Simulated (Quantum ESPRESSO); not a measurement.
**HoSb: parallel and opposed starts**

Does HoSb prefer parallel or opposed moments, or none?

Method: PBE with U = 3.6 eV on Ho f (atomic projectors); plane waves with SSSP 1.3 efficiency PBE potentials, no spin-orbit coupling, in Quantum ESPRESSO 7.5.

## 1. The starting structure

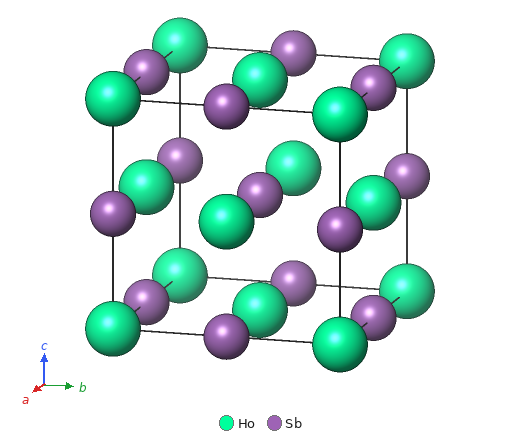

Start, viewed slightly off an axis; holmium green, antimony purple. This picture shows the conventional cell, with its axes. Some periodic images of atoms are drawn too.

The cell comes from the Crystallography Open Database.

## 2. Run 1, typed as ferro +

The signs are those of the starting moments on the seeded atoms, the atoms that are given a moment.

pw.in reads:

```
&CONTROL
  calculation = 'scf'
  prefix = 'pwscf'
  outdir = './tmp'
  pseudo_dir = './pseudo'
  disk_io = 'nowf'
/
&SYSTEM
  ibrav = 0
  celldm(1) = 8
  nat = 2
  ntyp = 2
  ecutwfc = 50
  ecutrho = 400
  nbnd = 27
  occupations = 'smearing'
  smearing = 'fd'
  degauss = 0.00999582
  nspin = 2
  starting_magnetization(1) = 0.1905
  starting_magnetization(2) = 0
/
&ELECTRONS
  conv_thr = 4d-09
  electron_maxstep = 150
  mixing_beta = 0.3
/
ATOMIC_SPECIES
Ho    164.9303 Ho.paw.z_21.atompaw.wentzcovitch.v1.2.upf
Sb    121.7600 sb_pbe_v1.4.uspp.F.UPF
CELL_PARAMETERS alat
   0.0000000000000    0.7240013214972    0.7240013214972
   0.7240013214972    0.0000000000000    0.7240013214972
   0.7240013214972    0.7240013214972    0.0000000000000
ATOMIC_POSITIONS crystal
Ho      0.0000000000    0.0000000000    0.0000000000
Sb      0.5000000000    0.5000000000    0.5000000000
K_POINTS automatic
8 8 8 0 0 0
HUBBARD {atomic}
U Ho-4f 3.6000
```

The run is started by

```sh
> OMP_NUM_THREADS=1 mpirun -n 4 pw.x -nk 4 -in pw.in > pw.out
```

The program printed:

```text
Program PWSCF v.7.5 starts

     file Ho.paw.z_21.atompaw.wentzcovitch.v1.2.upf: wavefunction(s)  6S 0P 5D 0D 4F 0F renormalized
     Message from routine setup:
     using ibrav=0 with symmetry is DISCOURAGED, use correct ibrav instead

     K-points division:     npool     =       4
     Subspace diagonalization in iterative solution of the eigenvalue problem:

     G-vector sticks info
     --------------------
     sticks:   dense  smooth     PW     G-vecs:    dense   smooth      PW
     Sum        1843     925    283                52345    18499    3119

     Using Slab Decomposition

     bravais-lattice index     =            0
     lattice parameter (alat)  =       8.0000  a.u.
     unit-cell volume          =     388.6136 (a.u.)^3
     number of atoms/cell      =            2
     number of atomic types    =            2
     number of electrons       =        36.00
     number of Kohn-Sham states=           27
     kinetic-energy cutoff     =      50.0000  Ry
     charge density cutoff     =     400.0000  Ry
     scf convergence threshold =      4.0E-09
     mixing beta               =       0.3000
     number of iterations used =            8  plain     mixing
     Exchange-correlation=  SLA  PW   PBX  PBC
                           (   1   4   3   4   0   0   0)
     Hubbard projectors: atomic
     Hubbard parameters of DFT+U (Dudarev formulation) in eV:
     U(Ho-4f) =  3.6000

     Internal variables: lda_plus_u =T, lda_plus_u_kind = 0

     Internal variables: orbital_resolved =F, hub_pot_fix =F, apply_U = F

     celldm(1)=   8.000000  celldm(2)=   0.000000  celldm(3)=   0.000000
     celldm(4)=   0.000000  celldm(5)=   0.000000  celldm(6)=   0.000000

     crystal axes: (cart. coord. in units of alat)
               a(1) = (   0.000000   0.724001   0.724001 )
               a(2) = (   0.724001   0.000000   0.724001 )
               a(3) = (   0.724001   0.724001   0.000000 )

     reciprocal axes: (cart. coord. in units 2 pi/alat)
               b(1) = ( -0.690606  0.690606  0.690606 )
               b(2) = (  0.690606 -0.690606  0.690606 )
               b(3) = (  0.690606  0.690606 -0.690606 )

     PseudoPot. # 1 for Ho read from file:
     Ho.paw.z_21.atompaw.wentzcovitch.v1.2.upf
     Pseudo is Projector augmented-wave + core cor, Zval = 21.0
     Generated using ATOMPAW code
     Shape of augmentation charge: BESSEL
     Using radial grid of 1114 points,  8 beta functions with:
                l(1) =   0
                l(2) =   0
                l(3) =   1
                l(4) =   1
                l(5) =   2
                l(6) =   2
                l(7) =   3
                l(8) =   3
     Q(r) pseudized with 0 coefficients

     PseudoPot. # 2 for Sb read from file:
     sb_pbe_v1.4.uspp.F.UPF
     Pseudo is Ultrasoft + core correction, Zval = 15.0
     Generated by new atomic code, or converted to UPF format
     Using radial grid of  891 points,  6 beta functions with:
                l(1) =   0
                l(2) =   0
                l(3) =   1
                l(4) =   1
                l(5) =   2
                l(6) =   2
     Q(r) pseudized with  8 coefficients,  rinner =    1.350   1.350   1.350
                                                       1.350   1.350

     atomic species   valence    mass     pseudopotential
     Ho               21.00   164.93030     Ho( 1.00)
     Sb               15.00   121.76000     Sb( 1.00)

     Starting magnetic structure
     atomic species   magnetization
     Ho              0.191
     Sb              0.000

     48 Sym. Ops., with inversion, found

   Cartesian axes

     site n.     atom                  positions (alat units)
         1        Ho     tau(   1) = (   0.0000000   0.0000000   0.0000000  )
         2        Sb     tau(   2) = (   0.7240013   0.7240013   0.7240013  )

     number of k points=    29  Fermi-Dirac smearing, width (Ry)=  0.0100
                       cart. coord. in units 2pi/alat
        k(    1) = (   0.0000000   0.0000000   0.0000000), wk =   0.0019531
        k(    2) = (   0.0863258   0.0863258  -0.0863258), wk =   0.0156250
        k(    3) = (   0.1726516   0.1726516  -0.1726516), wk =   0.0156250
        k(    4) = (   0.2589774   0.2589774  -0.2589774), wk =   0.0156250
        k(    5) = (  -0.3453032  -0.3453032   0.3453032), wk =   0.0078125
        [... 24 further k-points ...]

     Dense  grid:    52345 G-vectors     FFT dimensions: (  54,  54,  54)

     Smooth grid:    18499 G-vectors     FFT dimensions: (  40,  40,  40)

     Check: negative core charge=   -0.000001
     Generating pointlists ...
     new r_m :   0.2987 (alat units)  2.3892 (a.u.) for type    1
     new r_m :   0.2987 (alat units)  2.3892 (a.u.) for type    2

     Initial potential from superposition of free atoms

     starting charge      34.9957, renormalised to      36.0000

     STARTING HUBBARD OCCUPATIONS:

     =================== HUBBARD OCCUPATIONS ===================
     ------------------------ ATOM    1 ------------------------
     Tr[ns(  1)] (up, down, total) =   7.00000  3.00000 10.00000
     Atomic magnetic moment for atom   1 =   4.00000
     [... lines left out ...]
     Number of occupied Hubbard levels =   10.0000

     Atomic wfc used for Hubbard projectors are NOT orthogonalized

     Starting wfcs are   41 randomized atomic wfcs
     Checking if some PAW data can be deallocated...

     Self-consistent Calculation

     iteration #  1     ecut=    50.00 Ry     beta= 0.30
     Davidson diagonalization with overlap
     ethr =  1.00E-02,  avg # of iterations =  5.8

     =================== HUBBARD OCCUPATIONS ===================
     ------------------------ ATOM    1 ------------------------
     Tr[ns(  1)] (up, down, total) =   6.97835  0.73313  7.71148
     Atomic magnetic moment for atom   1 =   6.24521
     [... lines left out ...]
     Number of occupied Hubbard levels =    7.7115

     total energy              =   -1011.39662864 Ry
     estimated scf accuracy    <       6.28081620 Ry

     total magnetization       =     6.69 Bohr mag/cell
     absolute magnetization    =     6.74 Bohr mag/cell

     iteration #  2     ecut=    50.00 Ry     beta= 0.30
     Davidson diagonalization with overlap
     ethr =  1.00E-02,  avg # of iterations =  2.2

     total energy              =   -1013.87294795 Ry
     estimated scf accuracy    <      16.37679072 Ry

     total magnetization       =     0.38 Bohr mag/cell
     absolute magnetization    =     0.38 Bohr mag/cell

     iteration #  3     ecut=    50.00 Ry     beta= 0.30
     Davidson diagonalization with overlap
     ethr =  1.00E-02,  avg # of iterations =  2.0

     total energy              =   -1014.19574735 Ry
     estimated scf accuracy    <       0.76045888 Ry

     total magnetization       =     3.12 Bohr mag/cell
     absolute magnetization    =     3.12 Bohr mag/cell

     [... further iterations left out ...]

     iteration # 35     ecut=    50.00 Ry     beta= 0.30
     Davidson diagonalization with overlap
     ethr =  1.47E-10,  avg # of iterations =  1.4

     total energy              =   -1014.64993259 Ry
     estimated scf accuracy    <       0.00000006 Ry

     total magnetization       =     3.69 Bohr mag/cell
     absolute magnetization    =     3.71 Bohr mag/cell

     iteration # 36     ecut=    50.00 Ry     beta= 0.30
     Davidson diagonalization with overlap
     ethr =  1.47E-10,  avg # of iterations =  1.8

     total energy              =   -1014.64993259 Ry
     estimated scf accuracy    <          7.2E-09 Ry

     total magnetization       =     3.69 Bohr mag/cell
     absolute magnetization    =     3.71 Bohr mag/cell

     iteration # 37     ecut=    50.00 Ry     beta= 0.30
     Davidson diagonalization with overlap
     ethr =  1.99E-11,  avg # of iterations =  1.1

     total energy              =   -1014.64993259 Ry
     estimated scf accuracy    <          5.7E-09 Ry

     total magnetization       =     3.69 Bohr mag/cell
     absolute magnetization    =     3.71 Bohr mag/cell

     iteration # 38     ecut=    50.00 Ry     beta= 0.30
     Davidson diagonalization with overlap
     ethr =  1.57E-11,  avg # of iterations =  1.0

     Magnetic moment per site  (integrated on atomic sphere of radius R)
     atom   1 (R=0.299)  charge= 18.8642  magn=  3.6674
     atom   2 (R=0.299)  charge= 13.3008  magn= -0.0025

     End of self-consistent calculation

     =================== HUBBARD OCCUPATIONS ===================
     ------------------------ ATOM    1 ------------------------
     Tr[ns(  1)] (up, down, total) =   7.00870  3.36350 10.37220
     Atomic magnetic moment for atom   1 =   3.64520
     [... lines left out ...]
     Number of occupied Hubbard levels =   10.3722

     [... lines left out ...]
     the Fermi energy is    11.5870 ev

!    total energy              =   -1014.64993259 Ry
     estimated scf accuracy    <          2.3E-09 Ry
     smearing contrib. (-TS)   =      -0.01065874 Ry
     internal energy E=F+TS    =   -1014.63927385 Ry

     The total energy is F=E-TS. E is the sum of the following terms:
     one-electron contribution =    -292.66379070 Ry
     hartree contribution      =     160.41565215 Ry
     xc contribution           =     -74.70181298 Ry
     ewald contribution        =    -322.86283082 Ry
     Hubbard energy            =       0.03381836 Ry
     one-center paw contrib.   =    -484.86030987 Ry

     total magnetization       =     3.69 Bohr mag/cell
     absolute magnetization    =     3.71 Bohr mag/cell

     convergence has been achieved in  38 iterations

=------------------------------------------------------------------------------=
   JOB DONE.
=------------------------------------------------------------------------------=
```

It took 2 min on 4 MPI ranks of Intel Xeon Platinum 8375C at 2.90GHz (Ice Lake), shared host; peak memory 0.89 GiB; 7.9 min of CPU time.

Spin moment in the atom's sphere by atom:

```csv
atom,spin moment in the atom's sphere (μB)
Ho1,3.67
Sb2,0.00
```

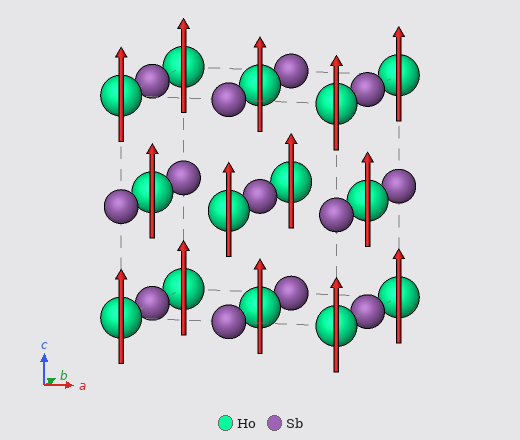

Spin moment in the atom's sphere as arrows, the longest 3.67 μB. Up and down stand for the sign. Arrows give size and sign along the axis of quantisation, drawn up and down the page. Some periodic images of atoms are drawn too.

Numbers from this step:

```yaml
smearing_term_ts: 0.1450 eV
magnetization: 3.694 μB
absolute_magnetization: 3.708 μB
final_state: ferromagnetic
```

## 3. Run 2, typed as antiferro q=(0,1/2,1/2) +−

The cell is doubled to 4 atoms to hold this order. The wavevector q is in fractions of the reciprocal vectors of the crystal's primitive cell, as the cells of these inputs are built from it; moments change sign between cells as cos(2π q·R).

pw.in reads:

```
&CONTROL
  calculation = 'scf'
  prefix = 'pwscf'
  outdir = './tmp'
  pseudo_dir = './pseudo'
  disk_io = 'nowf'
/
&SYSTEM
  ibrav = 0
  celldm(1) = 8
  nat = 4
  ntyp = 3
  ecutwfc = 50
  ecutrho = 400
  nbnd = 46
  occupations = 'smearing'
  smearing = 'fd'
  degauss = 0.00999582
  nspin = 2
  starting_magnetization(1) = 0.1905
  starting_magnetization(2) = -0.1905
  starting_magnetization(3) = 0
/
&ELECTRONS
  conv_thr = 8d-09
  electron_maxstep = 150
  mixing_beta = 0.3
/
ATOMIC_SPECIES
Ho1   164.9303 Ho.paw.z_21.atompaw.wentzcovitch.v1.2.upf
Ho2   164.9303 Ho.paw.z_21.atompaw.wentzcovitch.v1.2.upf
Sb    121.7600 sb_pbe_v1.4.uspp.F.UPF
CELL_PARAMETERS alat
   0.0000000000000    0.7240013214972    0.7240013214972
   1.4480026429945    0.0000000000000    1.4480026429945
   1.4480026429945    0.7240013214972    0.7240013214972
ATOMIC_POSITIONS crystal
Ho1     0.0000000000    0.0000000000    0.0000000000
Ho2     0.0000000000    0.5000000000    0.0000000000
Sb      0.5000000000    0.0000000000    0.5000000000
Sb      0.5000000000    0.5000000000    0.5000000000
K_POINTS automatic
8 4 8 0 0 0
HUBBARD {atomic}
U Ho1-4f 3.6000
U Ho2-4f 3.6000
```

The program printed:

```text
     [... lines left out ...]
Program PWSCF v.7.5 starts
     [... lines left out ...]
     number of atoms/cell      =            4
     [... lines left out ...]
     number of electrons       =        72.00
     number of Kohn-Sham states=           46
     kinetic-energy cutoff     =      50.0000  Ry
     charge density cutoff     =     400.0000  Ry
     scf convergence threshold =      8.0E-09
     [... lines left out ...]
     16 Sym. Ops., with inversion, found
     [... lines left out ...]
     number of k points=    39  Fermi-Dirac smearing, width (Ry)=  0.0100
     [... lines left out ...]
     iteration # 99     ecut=    50.00 Ry     beta= 0.30
     [... lines left out ...]
[key lines of the parts left out:]
total energy              =   -2029.05157613 Ry
total magnetization       =     0.05 Bohr mag/cell
```

Elapsed: 20 min, on 4 MPI ranks; peak memory 1.9 GiB.

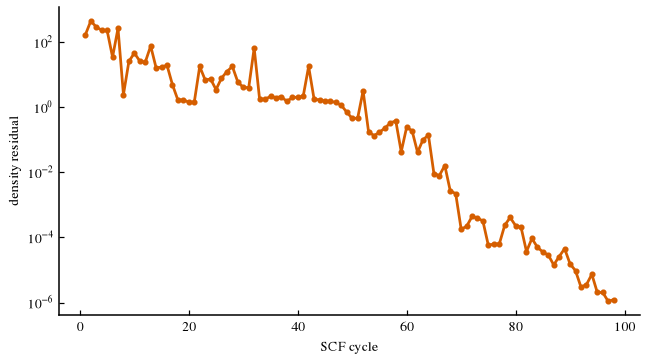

Residual by cycle in this run.

The run was cut off at its time limit.

After 98 cycles the residual stands at 1.2e-6.

## 4. Start 3: antiferro q=(0,0,1/2) +−

This order needs a doubled cell of 4 atoms.

pw.in, as its differences from that of step 3:

```diff
@@ -34,11 +34,11 @@
    0.0000000000000    0.7240013214972    0.7240013214972
-   1.4480026429945    0.0000000000000    1.4480026429945
-   1.4480026429945    0.7240013214972    0.7240013214972
+   0.7240013214972    0.0000000000000    0.7240013214972
+   1.4480026429945    1.4480026429945    0.0000000000000
 ATOMIC_POSITIONS crystal
 Ho1     0.0000000000    0.0000000000    0.0000000000
-Ho2     0.0000000000    0.5000000000    0.0000000000
-Sb      0.5000000000    0.0000000000    0.5000000000
-Sb      0.5000000000    0.5000000000    0.5000000000
+Ho2     0.0000000000    0.0000000000    0.5000000000
+Sb      0.5000000000    0.5000000000    0.2500000000
+Sb      0.5000000000    0.5000000000    0.7500000000
 K_POINTS automatic
-8 4 8 0 0 0
+8 8 4 0 0 0
 HUBBARD {atomic}
```

The program printed:

```text
     [... lines left out ...]
Program PWSCF v.7.5 starts
     [... lines left out ...]
     number of atoms/cell      =            4
     [... lines left out ...]
     number of electrons       =        72.00
     number of Kohn-Sham states=           46
     kinetic-energy cutoff     =      50.0000  Ry
     charge density cutoff     =     400.0000  Ry
     scf convergence threshold =      8.0E-09
     [... lines left out ...]
     12 Sym. Ops., with inversion, found
     [... lines left out ...]
     number of k points=    35  Fermi-Dirac smearing, width (Ry)=  0.0100
     [... lines left out ...]
     iteration #150     ecut=    50.00 Ry     beta= 0.30
     [... lines left out ...]
     estimated scf accuracy    <       0.12585062 Ry
     total magnetization       =     0.55 Bohr mag/cell
     absolute magnetization    =     7.45 Bohr mag/cell
     [... lines left out ...]
     convergence NOT achieved after 150 iterations: stopping
[key lines of the parts left out:]
total energy              =   -2028.92717619 Ry
```

Elapsed: 21 min, on 4 MPI ranks; peak memory 1.8 GiB.

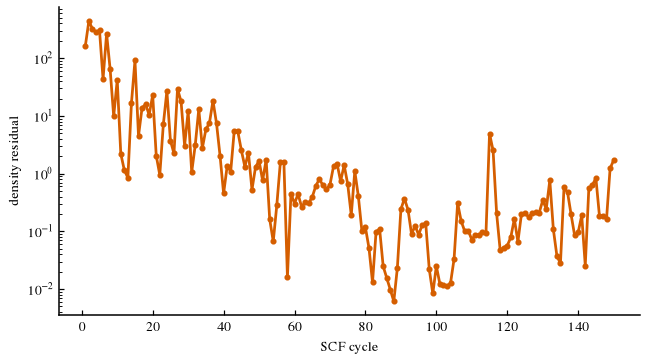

Residual by cycle in this run.

The run stopped without converging, so none of its numbers is a property of the system.

After 150 cycles the residual stands at 1.7, against 0.19 at cycle 76 and a least value of 0.0061. The cap of 150 cycles in the input ended the loop.

## 5. Start 4: no spin polarisation

pw.in reads:

```
&CONTROL
  calculation = 'scf'
  prefix = 'pwscf'
  outdir = './tmp'
  pseudo_dir = './pseudo'
  disk_io = 'nowf'
/
&SYSTEM
  ibrav = 0
  celldm(1) = 8
  nat = 2
  ntyp = 2
  ecutwfc = 50
  ecutrho = 400
  nbnd = 25
  occupations = 'smearing'
  smearing = 'fd'
  degauss = 0.00999582
/
&ELECTRONS
  conv_thr = 4d-09
  electron_maxstep = 150
  mixing_beta = 0.3
/
ATOMIC_SPECIES
Ho    164.9303 Ho.paw.z_21.atompaw.wentzcovitch.v1.2.upf
Sb    121.7600 sb_pbe_v1.4.uspp.F.UPF
CELL_PARAMETERS alat
   0.0000000000000    0.7240013214972    0.7240013214972
   0.7240013214972    0.0000000000000    0.7240013214972
   0.7240013214972    0.7240013214972    0.0000000000000
ATOMIC_POSITIONS crystal
Ho      0.0000000000    0.0000000000    0.0000000000
Sb      0.5000000000    0.5000000000    0.5000000000
K_POINTS automatic
8 8 8 0 0 0
HUBBARD {atomic}
U Ho-4f 3.6000
```

The program printed:

```text
     [... lines left out ...]
Program PWSCF v.7.5 starts
     [... lines left out ...]
     number of atoms/cell      =            2
     [... lines left out ...]
     number of electrons       =        36.00
     number of Kohn-Sham states=           25
     kinetic-energy cutoff     =      50.0000  Ry
     charge density cutoff     =     400.0000  Ry
     scf convergence threshold =      4.0E-09
     [... lines left out ...]
     48 Sym. Ops., with inversion, found
     [... lines left out ...]
     number of k points=    29  Fermi-Dirac smearing, width (Ry)=  0.0100
     [... lines left out ...]
     iteration # 35     ecut=    50.00 Ry     beta= 0.30
     [... lines left out ...]
     Tr[ns(  1)] =  10.73009
     [... lines left out ...]
     the Fermi energy is    11.3696 ev
!    total energy              =   -1014.21918396 Ry
     estimated scf accuracy    <          6.8E-10 Ry
     smearing contrib. (-TS)   =      -0.06943999 Ry
     [... lines left out ...]
     convergence has been achieved in  35 iterations
```

Elapsed: 48 s, on 4 MPI ranks; peak memory 0.82 GiB; 3.2 min of CPU time.

Read from the output:

```yaml
smearing_term_ts: 0.9448 eV
final_state: non-magnetic (no spin polarisation)
```

## 6. Energies of the orders

An order is kept where moments of 0.15 μB or more survive with the typed signs; meshes match where a doubled cell samples the same k points as the first cell.

Orders:

```csv
start,final state,typed order kept,energy over the lowest (meV a seeded atom),largest site moment (μB),net moment (μB a cell of the first run),mesh matched,CPU time (s)
ferro +,ferromagnetic,yes,0,3.667,3.694,yes,471.3
no spin polarisation,non-magnetic,-,5861,0,0,yes,192.2
```

(Continued in part 2 of 2.)

[Logs and program files are shortened in this print: banners, set-up blocks, solver, clock and traceback lines can be left out without a mark of their own.]

[Logs are printed without paths, hosts, clocks, repeated set-up lines and the standing remarks that a program may print on its own settings, such as how far it seeks lower states.]

[Hosts, paths, dates, database ids (printed as entryN), source tags and the programs' standing remarks are cut or masked in the printed files.]

[Where a cell is said to come from a database of computed structures, the database is the Materials Project.]
